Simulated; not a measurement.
**SiHCl$_{2}$: single-point calculation**

- system: SiHCl$_{2}$, multiplicity 2
- method: UKS r2SCAN-D4/def2-TZVPP

The geometry is a minimum found at another level. The geometry comes from this level: PBE0-D4/def2-TZVP.

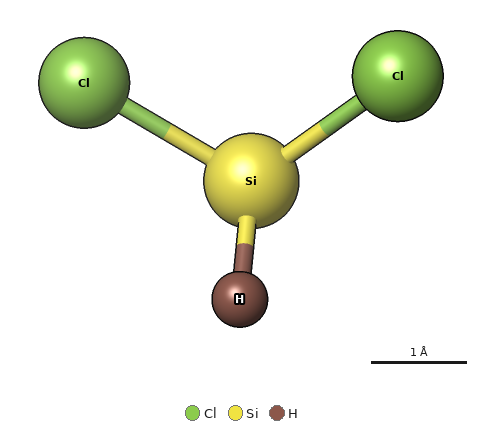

Fig. 1: The input geometry (ball-and-stick view, seen at an oblique angle). Bond lengths as drawn: Cl–Si 2.05 Å and H–Si 1.49 Å.

### Input file
```yaml
crystal:
  periodic: [false, false, false]
  atoms:
    - {symbol: Cl, position_ang: [-1.646644, 0.177814, 0.889382]}
    - {symbol: Si, position_ang: [0.187626, -0.414158, 0.199985]}
    - {symbol: Cl, position_ang: [0.250858, -0.281336, -1.841739]}
    - {symbol: H, position_ang: [1.208160, 0.517690, 0.752372]}
basis:
  gaussian: {orbitals: def2-TZVPP}
magnetization: {spin_polarized: true, initial_magnetization: 1}
hamiltonian: {xc: r2scan, dispersion: d4}
```

Launch command:
```bash
dft run in.yaml --threads 2 --pin off --events-out ev --progress --plain --max-ram 4352MiB
```

### Output
```
Functional definition: r2SCAN
  name "r2SCAN"
  cite "Furness, Kaplan, Ning, Perdew & Sun, J. Phys. Chem. Lett. 11, 8208 (2020) doi:10.1021/acs.jpclett.0c02405"
  cite "Furness, Kaplan, Ning, Perdew & Sun, J. Phys. Chem. Lett. 11, 9248 (2020) doi:10.1021/acs.jpclett.0c03077"
  parent r2scan
  parameter k0 = 0.174
  parameter k1 = 0.065
  parameter a1 = 4.9479
  exchange = r2scan_x(k0 = k0, k1 = k1, a1 = a1)
  correlation = r2scan_c
935 factors; their error is unknown
mean field evaluation 1: about -32938.6793 eV, gradient 1.1e1 eV
mean field evaluation 2: about -32938.9597 eV, gradient 1.0e1 eV
mean field evaluation 4: about -32939.3584 eV, gradient 1.0e0 eV
mean field evaluation 8: about -32939.3294 eV, gradient 2.7e-2 eV
mean field -32939.32941772 eV, -1210.4980290218 hartree, gradient 7.4e-5 eV, S^2 0.753391; 0 other end points of the search recorded, 0 dependent functions left out
reference -32939.32942858 eV, -1210.4980294210 hartree; 25, 24 occupied and 115, 116 virtual orbitals, 935 factors
Total energy: -32939.35317593 eV, -1210.4989021198 hartree
```

### Results in brief

```tsv
quantity	value
outcome	converged
total energy	−32939.3532 eV
mean-field energy	−32939.3294 eV
dispersion energy	−0.0237 eV
⟨S²⟩	0.753
SCF solution under orbital rotations	stable
hardware	2 threads of Arm Neoverse V2, 23 GiB of memory available, shared host
wall time	5 s (CPU time 9.6 s)
peak memory	0.22 GiB
```
